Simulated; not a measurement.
# AlSi (quartet): correlated methods under varied settings at distance Si1–Al2 = 2.416 Å

What do other methods and options give for AlSi (quartet) at this geometry, and how long do they take?

Computed with an electronic-structure code, Gaussian basis. Level: the settings change from run to run.

23 further runs of the same task are left out: 19 that didn't finish, 4 set aside as unsound or not needed.

### Step 1. The geometry

The geometry derives from a PBE0/def2-TZVP stationary point (not a proven minimum). One bond is set to the value named and the two fragments are kept rigid.

2 atoms, charge 0, spin multiplicity 4.

Atoms are counted from 1 here; the program's logs count them from 0.

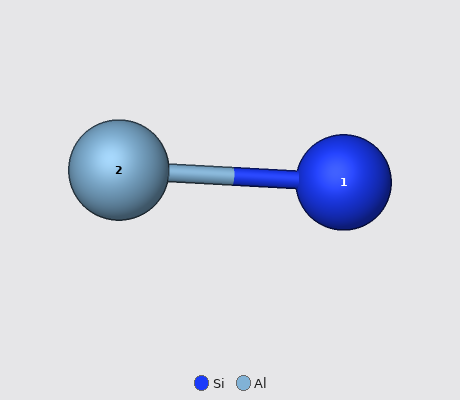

The structure; silicon blue, aluminium light blue; atoms are numbered from 1 in the order of the file.

### Step 2. MRCISD+Q(5,7)/def2-SVP

Contents of in.yaml:

```yaml
crystal:
  periodic: [false, false, false]
  atoms:
    - {symbol: Si, position_ang: [0.000000, 0.000000, 0.000000]}
    - {symbol: Al, position_ang: [0.000000, 0.000000, 2.416200]}
basis:
  gaussian: {orbitals: def2-SVP}
magnetization: {spin_polarized: false, initial_magnetization: 3}
correlation: {method: fic_mrcisd_q, electrons: valence, active_space: {window: {electrons: 5, orbitals: 7}}}
```

Command:

```
$ dft run in.yaml --threads 1 --pin off --events-out ev --progress --plain --max-ram 2393MiB
```

Output:

```text
Functional definition: HF
  name "HF"
  cite "Fock, Z. Phys. 61, 126 (1930) doi:10.1007/BF01340294"
  parent pbe
  exchange = exact_x
  correlation = 0
324 factors; integrals over basis functions are off by at most 1.3e-3 eV
mean field evaluation 1: about -14438.0350 eV, gradient 4.0e0 eV
mean field evaluation 2: about -14438.0524 eV, gradient 4.0e0 eV
mean field evaluation 4: about -14438.3062 eV, gradient 1.1e0 eV
mean field evaluation 8: about -14438.3495 eV, gradient 2.2e-1 eV
mean field evaluation 16: about -14436.9366 eV, gradient 7.2e0 eV
mean field -14438.35565408 eV, -530.5997836184 hartree, gradient 5.0e-6 eV, S^2 3.750000; 2 other end points of the search recorded, 0 dependent functions left out
reference -14438.35565408 eV, -530.5997836184 hartree; 15, 12 occupied and 21, 24 virtual orbitals, 324 factors
state -14439.41451086 eV, -530.6386958874 hartree
contracted CI cycle   1: correlation 0.00000000 eV, 0.0000000000 hartree, residual 9.37e0 eV
contracted CI cycle   2: correlation -2.37635983 eV, -0.0873296130 hartree, residual 1.64e0 eV
contracted CI cycle   3: correlation -2.44662201 eV, -0.0899117005 hartree, residual 4.21e-1 eV
contracted CI cycle   4: correlation -2.45151823 eV, -0.0900916334 hartree, residual 1.46e-1 eV
contracted CI cycle   5: correlation -2.45210289 eV, -0.0901131189 hartree, residual 4.82e-2 eV
contracted CI cycle   6: correlation -2.45216968 eV, -0.0901155736 hartree, residual 1.62e-2 eV
contracted CI cycle   7: correlation -2.45217824 eV, -0.0901158880 hartree, residual 6.31e-3 eV
contracted CI cycle   8: correlation -2.45217953 eV, -0.0901159357 hartree, residual 2.52e-3 eV
contracted CI cycle   9: correlation -2.45217972 eV, -0.0901159426 hartree, residual 8.06e-4 eV
state -14439.41451086 eV, -530.6386958874 hartree; corrected -14442.05522528 eV, -530.7357403524 hartree
Total energy: -14442.05522528 eV, -530.7357403524 hartree
```

Wall time 1.4 s (1 thread of Arm Neoverse V1, shared host).

From the report: 68 determinants; active occupations 1.89, 1.01, 0.99, 0.99, 0.05, 0.05, 0.02.

### Step 3. CCSD on UHF/cc-pVDZ

Contents of in.yaml:

```yaml
crystal:
  periodic: [false, false, false]
  atoms:
    - {symbol: Si, position_ang: [0.000000, 0.000000, 0.000000]}
    - {symbol: Al, position_ang: [0.000000, 0.000000, 2.416200]}
basis:
  gaussian: {orbitals: cc-pVDZ, fitting: {mean_field: def2-universal-jkfit}}
magnetization: {spin_polarized: true, initial_magnetization: 3}
correlation: {method: ccsd, electrons: all}
scf: {lower_state_search: light}
output: {forces: true}
```

Same command.

Output (excerpt; [...] marks lines left out):

```text
Functional definition: HF
  name "HF"
  cite "Fock, Z. Phys. 61, 126 (1930) doi:10.1007/BF01340294"
  parent pbe
[...]
256 factors; integrals over basis functions are off by at most 5.1e-2 eV
[...]
mean field -14443.30318375 eV, -530.7816019801 hartree, gradient 5.0e-6 eV, S^2 3.767424; 9 other end points of the search recorded, 0 dependent functions left out
determinant -14443.30318375 eV, -530.7816019801 hartree, with singles and doubles -14447.09489135 eV, -530.9209446644 hartree
determinant -14441.06435973 eV, -530.6993267151 hartree, with singles and doubles -14444.47697101 eV, -530.8247378664 hartree
determinant -14440.86319726 eV, -530.6919341307 hartree, with singles and doubles -14444.66245016 eV, -530.8315540996 hartree
determinant -14440.39879497 eV, -530.6748676614 hartree, with singles and doubles -14443.99053667 eV, -530.8068617342 hartree
determinant -14440.13000097 eV, -530.6649896640 hartree, with singles and doubles -14444.21127845 eV, -530.8149738449 hartree
determinant -14439.81656759 eV, -530.6534711997 hartree, with singles and doubles -14442.69923557 eV, -530.7594072941 hartree
reference -14443.30318375 eV, -530.7816019801 hartree; 15, 12 occupied and 21, 24 virtual orbitals, 256 factors
second order -3.00566952 eV of doubles, -0.00000000 eV of singles
cycle   1  -3.79136798 eV  change    3.4e-4 eV  update   1.8e-3
[...]
cycle  10  -3.79189876 eV  change   -4.2e-7 eV  update   3.3e-7
[...]
Total energy: -14447.09508251 eV, -530.9209516895 hartree
Atom 0 at     0.000000     0.000000     0.000000 Å, force     0.000000     0.000000    -0.344214 eV/Å
Atom 1 at     0.000000     0.000000     2.416200 Å, force    -0.000000    -0.000000     0.344214 eV/Å
Dipole moment:     0.000000    -0.000000     0.267594 e Å
```

Run time: 6.5 s. Hardware: 1 thread of Arm Neoverse V1, shared host.

From the report: ⟨S²⟩ of the determinant 3.767 (pure quartet: 3.75); correlation -3.7919 eV; T1 0.016; largest double amplitude 0.08.

### Step 4. CCSD(T) on ROHF/cc-pVDZ

Contents of in.yaml:

```yaml
crystal:
  periodic: [false, false, false]
  atoms:
    - {symbol: Si, position_ang: [0.000000, 0.000000, 0.000000]}
    - {symbol: Al, position_ang: [0.000000, 0.000000, 2.416200]}
basis:
  gaussian: {orbitals: cc-pVDZ}
magnetization: {spin_polarized: false, initial_magnetization: 3}
correlation: {method: ccsd_t, electrons: outside_noble_gas, diis_vectors: 12}
output: {forces: true}
```

Launched as before.

Output (excerpt; [...] marks lines left out):

```text
Functional definition: HF
  name "HF"
  cite "Fock, Z. Phys. 61, 126 (1930) doi:10.1007/BF01340294"
  parent pbe
[...]
367 factors; integrals over basis functions are off by at most 7.1e-4 eV
[...]
mean field -14443.23664562 eV, -530.7791567490 hartree, gradient 2.6e-6 eV, S^2 3.750000; 5 other end points of the search recorded, 0 dependent functions left out
[...]
determinant -14443.23664562 eV, -530.7791567490 hartree, with singles and doubles -14446.82066055 eV, -530.9108668684 hartree
determinant -14440.88176324 eV, -530.6926164180 hartree, with singles and doubles -14444.19752993 eV, -530.8144685962 hartree
determinant -14440.68489189 eV, -530.6853815291 hartree, with singles and doubles -14444.39108657 eV, -530.8215816717 hartree
determinant -14440.07999464 eV, -530.6631519653 hartree, with singles and doubles -14443.76278668 eV, -530.7984920763 hartree
10 core orbitals not correlated: weight in the atoms' cores, before any rotation towards them, 1.000 or more for the frozen orbitals, at most 0.000 for the correlated occupied ones
reference -14443.23664562 eV, -530.7791567490 hartree; 5, 2 occupied and 21, 24 virtual orbitals, 367 factors
second order -2.76280730 eV of doubles, -0.02843341 eV of singles
cycle   1  -3.58397935 eV  change    3.6e-5 eV  update   1.5e-3
[...]
cycle   9  -3.58457838 eV  change   -6.9e-8 eV  update   7.3e-7
perturbative correction -0.15875911 eV, -0.0058342898 hartree
[...]
Total energy: -14446.97998311 eV, -530.9167218645 hartree
Atom 0 at     0.000000     0.000000     0.000000 Å, force    -0.000000    -0.000000    -0.369397 eV/Å
Atom 1 at     0.000000     0.000000     2.416200 Å, force    -0.000000     0.000000     0.369397 eV/Å
Dipole moment:     0.000000     0.000000     0.244561 e Å
```

Run time: 1.9 s. Hardware: 1 thread of Arm Neoverse V1, shared host.

From the report: correlation -3.7433 eV; T1 0.039; largest double amplitude 0.08.

### Step 5. CCSDT/6-31G*

Contents of in.yaml:

```yaml
crystal:
  periodic: [false, false, false]
  atoms:
    - {symbol: Si, position_ang: [0.000000, 0.000000, 0.000000]}
    - {symbol: Al, position_ang: [0.000000, 0.000000, 2.416200]}
basis:
  gaussian: {orbitals: "6-31G*"}
magnetization: {spin_polarized: false, initial_magnetization: 3}
hamiltonian: {xc: {name: B3LYP}}
correlation: {method: ccsdt, electrons: valence}
accuracy: high
```

Launched as before.

Output (excerpt; [...] marks lines left out):

```text
Functional definition: B3LYP
  name "B3LYP"
  cite "Stephens, Devlin, Chabalowski & Frisch, J. Phys. Chem. 98, 11623 (1994) doi:10.1021/j100096a001"
  cite "Becke, Phys. Rev. A 38, 3098 (1988) doi:10.1103/PhysRevA.38.3098"
  cite "Lee, Yang & Parr, Phys. Rev. B 37, 785 (1988) doi:10.1103/PhysRevB.37.785"
  cite "Vosko, Wilk & Nusair, Can. J. Phys. 58, 1200 (1980) doi:10.1139/p80-159"
[...]
628 factors; integrals over basis functions are off by at most 3.3e-9 eV
[...]
mean field -14471.69758885 eV, -531.8250771213 hartree, gradient 7.8e-8 eV, S^2 3.750000; 0 other end points of the search recorded, 0 dependent functions left out
[...]
10 core orbitals not correlated: weight in the atoms' cores, before any rotation towards them, 1.000 or more for the frozen orbitals, at most 0.000 for the correlated occupied ones
reference -14441.97486820 eV, -530.7327872841 hartree; 5, 2 occupied and 23, 26 virtual orbitals, 628 factors
second order -2.81117146 eV of doubles, -0.15244638 eV of singles
cycle   1  -3.34406997 eV  change   -3.8e-1 eV  update   8.7e-2
[...]
cycle  26  -3.75258270 eV  change  -5.0e-10 eV  update  5.6e-10
Total energy: -14445.72745090 eV, -530.8706921548 hartree
```

Wall time 6 s (1 thread of Arm Neoverse V1, shared host).

From the report: correlation -3.7526 eV; T1 0.018; largest double amplitude 0.10. The orbitals are Kohn-Sham ones, so correlation energy and T1 don't compare with those on Hartree-Fock orbitals.

### Step 6. CCSDT(Q)/B on ROHF/6-31G

Contents of in.yaml:

```yaml
crystal:
  periodic: [false, false, false]
  atoms:
    - {symbol: Si, position_ang: [0.000000, 0.000000, 0.000000]}
    - {symbol: Al, position_ang: [0.000000, 0.000000, 2.416200]}
basis:
  gaussian: {orbitals: 6-31G}
magnetization: {spin_polarized: false, initial_magnetization: 3}
correlation: {method: ccsdt_q_b, electrons: outside_noble_gas}
scf: {omitted_lower_state_checks: [cluster_reference]}
```

Same command.

Output (excerpt; [...] marks lines left out):

```text
Functional definition: HF
  name "HF"
  cite "Fock, Z. Phys. 61, 126 (1930) doi:10.1007/BF01340294"
  parent pbe
[...]
492 factors; integrals over basis functions are off by at most 1.2e-7 eV
[...]
mean field -14441.87407045 eV, -530.7290830353 hartree, gradient 1.9e-6 eV, S^2 3.750000; 6 other end points of the search recorded, 0 dependent functions left out
10 core orbitals not correlated: weight in the atoms' cores, before any rotation towards them, 1.000 or more for the frozen orbitals, at most 0.000 for the correlated occupied ones
reference -14441.87407045 eV, -530.7290830353 hartree; 5, 2 occupied and 11, 14 virtual orbitals, 492 factors
second order -1.31254648 eV of doubles, -0.03281068 eV of singles
cycle   1  -1.68949121 eV  change   -3.4e-1 eV  update   9.2e-2
[...]
cycle  15  -2.07456057 eV  change   -2.6e-8 eV  update   5.4e-7
perturbative correction -0.00549074 eV, -0.0002017810 hartree
Total energy: -14443.95412176 eV, -530.8055235110 hartree
Checks for a lower state left out: cluster_reference
```

Wall time 2.1 s (1 thread of Arm Neoverse V1, shared host).

From the report: correlation -2.0801 eV; T1 0.060; largest double amplitude 0.12.

### Step 7. NEVPT2(3,4)/6-31++G**

Contents of in.yaml:

```yaml
crystal:
  periodic: [false, false, false]
  atoms:
    - {symbol: Si, position_ang: [0.000000, 0.000000, 0.000000]}
    - {symbol: Al, position_ang: [0.000000, 0.000000, 2.416200]}
basis:
  gaussian: {orbitals: "6-31++G**"}
magnetization: {spin_polarized: false, initial_magnetization: 3}
correlation: {method: sc_nevpt2, electrons: valence, active_space: {window: {electrons: 3, orbitals: 4}}}
scf: {lower_state_search: off}
```

Same command.

Output (excerpt; [...] marks lines left out):

```text
Functional definition: HF
  name "HF"
  cite "Fock, Z. Phys. 61, 126 (1930) doi:10.1007/BF01340294"
  parent pbe
[...]
370 factors; integrals over basis functions are off by at most 1.2e-3 eV
[...]
mean field -14442.31385257 eV, -530.7452447298 hartree, gradient 5.9e-6 eV, S^2 3.750000; 0 other end points of the search recorded, 0 dependent functions left out
reference -14442.31385257 eV, -530.7452447298 hartree; 15, 12 occupied and 31, 34 virtual orbitals, 370 factors
state -14442.31385257 eV, -530.7452447298 hartree
state -14442.31385257 eV, -530.7452447298 hartree; corrected -14444.97173482 eV, -530.8429201012 hartree
WARN: 1 active orbitals are nearly empty or full. The corrections depend on them more than the energy does, and are more stable in an active space without them
Total energy: -14444.97173482 eV, -530.8429201012 hartree
Checks for a lower state left out: stability, starts, cluster_reference, orbital_swaps, neighbouring_geometries, increment
```

Wall time 0.6 s (1 thread of Arm Neoverse V1, shared host).

From the report: 2 determinants; active occupations 1.00, 1.00, 1.00, 0.00. The report marks this result as in doubt.

### Step 8. CCSDT(Q)/B on ROHF/6-31++G**

Contents of in.yaml:

```yaml
crystal:
  periodic: [false, false, false]
  atoms:
    - {symbol: Si, position_ang: [0.000000, 0.000000, 0.000000]}
    - {symbol: Al, position_ang: [0.000000, 0.000000, 2.416200]}
basis:
  gaussian: {orbitals: "6-31++G**"}
magnetization: {spin_polarized: false, initial_magnetization: 3}
hamiltonian: {pseudopotentials: {relativity: none}}
correlation: {method: ccsdt_q_b, electrons: valence}
```

Same command.

Output (excerpt; [...] marks lines left out):

```text
Functional definition: HF
  name "HF"
  cite "Fock, Z. Phys. 61, 126 (1930) doi:10.1007/BF01340294"
  parent pbe
[...]
664 factors; integrals over basis functions are off by at most 1.4e-7 eV
[...]
mean field -14442.31387406 eV, -530.7452455196 hartree, gradient 3.0e-6 eV, S^2 3.750000; 5 other end points of the search recorded, 0 dependent functions left out
[...]
determinant -14442.31387406 eV, -530.7452455196 hartree, with singles and doubles -14445.70701746 eV, -530.8699412399 hartree
determinant -14440.05547287 eV, -530.6622508070 hartree, with singles and doubles -14443.12265000 eV, -530.7749674874 hartree
determinant -14439.81241324 eV, -530.6533185301 hartree, with singles and doubles -14443.28913841 eV, -530.7810858237 hartree
determinant -14439.18670249 eV, -530.6303240842 hartree, with singles and doubles -14442.66791687 eV, -530.7582563529 hartree
10 core orbitals not correlated: weight in the atoms' cores, before any rotation towards them, 1.000 or more for the frozen orbitals, at most 0.000 for the correlated occupied ones
reference -14442.31387406 eV, -530.7452455196 hartree; 5, 2 occupied and 31, 34 virtual orbitals, 664 factors
second order -2.58489063 eV of doubles, -0.03024733 eV of singles
cycle   1  -3.10885418 eV  change   -4.9e-1 eV  update   9.3e-2
[...]
cycle  16  -3.58067127 eV  change    1.9e-7 eV  update   5.2e-7
perturbative correction -0.00962082 eV, -0.0003535587 hartree
Total energy: -14445.90416615 eV, -530.8771863203 hartree
```

Wall time 10 s (1 thread of Arm Neoverse V1, shared host).

From the report: correlation -3.5903 eV; T1 0.052; largest double amplitude 0.09.

### Step 9. CISDT/cc-pVDZ

Contents of in.yaml:

```yaml
crystal:
  periodic: [false, false, false]
  atoms:
    - {symbol: Si, position_ang: [0.000000, 0.000000, 0.000000]}
    - {symbol: Al, position_ang: [0.000000, 0.000000, 2.416200]}
basis:
  gaussian: {orbitals: cc-pVDZ}
magnetization: {spin_polarized: false, initial_magnetization: 3}
correlation: {active_space: {ras: {orbitals: [2, 3, 21], electrons: 7, max_holes: 3, max_particles: 3}, fixed_orbitals: true}}
```

Launched as before.

Output:

```text
Functional definition: HF
  name "HF"
  cite "Fock, Z. Phys. 61, 126 (1930) doi:10.1007/BF01340294"
  parent pbe
  exchange = exact_x
  correlation = 0
367 factors; integrals over basis functions are off by at most 7.1e-4 eV
mean field evaluation 1: about -14442.8225 eV, gradient 3.8e0 eV
mean field evaluation 2: about -14442.9050 eV, gradient 4.2e0 eV
mean field evaluation 4: about -14443.1952 eV, gradient 1.1e0 eV
mean field evaluation 8: about -14443.2283 eV, gradient 2.5e-1 eV
mean field evaluation 16: about -14443.2366 eV, gradient 1.8e-5 eV
mean field -14443.23664562 eV, -530.7791567490 hartree, gradient 2.6e-6 eV, S^2 3.750000; 2 other end points of the search recorded, 0 dependent functions left out
reference -14443.23664562 eV, -530.7791567490 hartree; 15, 12 occupied and 21, 24 virtual orbitals, 367 factors
state -14446.93614652 eV, -530.9151108995 hartree
Total energy: -14446.93614652 eV, -530.9151108995 hartree
```

It took 8.5 s on 1 thread of Arm Neoverse V1, shared host.

From the report: 96,465 determinants.

### Step 10. CCSD(T) on UHF/cc-pVDZ

Contents of in.yaml:

```yaml
crystal:
  periodic: [false, false, false]
  atoms:
    - {symbol: Si, position_ang: [0.000000, 0.000000, 0.000000]}
    - {symbol: Al, position_ang: [0.000000, 0.000000, 2.416200]}
basis:
  gaussian: {orbitals: cc-pVDZ}
magnetization: {spin_polarized: true, initial_magnetization: 3}
correlation: {method: ccsd_t, electrons: outside_noble_gas}
scf: {lower_state_search: off}
```

Same command.

Output (excerpt; [...] marks lines left out):

```text
Functional definition: HF
  name "HF"
  cite "Fock, Z. Phys. 61, 126 (1930) doi:10.1007/BF01340294"
  parent pbe
[...]
367 factors; integrals over basis functions are off by at most 7.1e-4 eV
[...]
mean field -14443.30379325 eV, -530.7816243790 hartree, gradient 2.6e-6 eV, S^2 3.767422; 0 other end points of the search recorded, 0 dependent functions left out
10 core orbitals not correlated: weight in the atoms' cores, before any rotation towards them, 1.000 or more for the frozen orbitals, at most 0.000 for the correlated occupied ones
reference -14443.30379325 eV, -530.7816243790 hartree; 5, 2 occupied and 21, 24 virtual orbitals, 367 factors
second order -2.71242384 eV of doubles, -0.00000000 eV of singles
cycle   1  -3.25613150 eV  change   -5.4e-1 eV  update   8.3e-2
[...]
cycle  12  -3.52009427 eV  change    3.4e-6 eV  update   3.0e-6
perturbative correction -0.15658629 eV, -0.0057544401 hartree
Total energy: -14446.98047381 eV, -530.9167398973 hartree
Checks for a lower state left out: stability, starts, cluster_reference, orbital_swaps, neighbouring_geometries, increment
```

Run time: 0.45 s. Hardware: 1 thread of Arm Neoverse V1, shared host.

From the report: ⟨S²⟩ of the determinant 3.767 (pure quartet: 3.75); correlation -3.6767 eV; T1 0.032; largest double amplitude 0.08.

### Step 11. The runs in one table

Where basis and cores are those of an earlier FCI/cc-pVDZ run (-14447.0381 eV), and the state is the same kind, the miss against it is given. † marks a result that the program doubts.

```csv
level,correlated,functions,energy (eV),from FCI (meV),time
"MRCISD+Q(5,7)/def2-SVP",valence,36,-14442.0552,,1.4 s
CCSD on UHF/cc-pVDZ,all,36,-14447.0951,,6.5 s
CCSD(T) on ROHF/cc-pVDZ,outside noble gas,36,-14446.9800,58.1,1.9 s
CCSDT/6-31G* (on B3LYP orbitals),valence,38,-14445.7275,,6 s
CCSDT(Q)/B on ROHF/6-31G,outside noble gas,26,-14443.9541,,2.1 s
"NEVPT2(3,4)/6-31++G** †",valence,46,-14444.9717,,0.6 s
CCSDT(Q)/B on ROHF/6-31++G**,valence,46,-14445.9042,,10 s
CISDT/cc-pVDZ,outside noble gas,36,-14446.9361,101.9,8.5 s
CCSD(T) on UHF/cc-pVDZ,outside noble gas,36,-14446.9805,57.6,0.45 s
```

### Step 12. Outcome

| quantity | value |
| --- | --- |
| runs | 9 |
| quickest | CCSD(T) on UHF/cc-pVDZ, 0.45 s |
| slowest | CCSDT(Q)/B on ROHF/6-31++G**, 10 s |

Total energies in different bases, with other cores or another treatment of relativity can't be set against each other. CCSDT(Q)/B on ROHF/6-31++G** took 22 times as long as CCSD(T) on UHF/cc-pVDZ; the jobs differ in more than the method. Among the correlated runs with a miss given, it spans +58 to +102 meV.
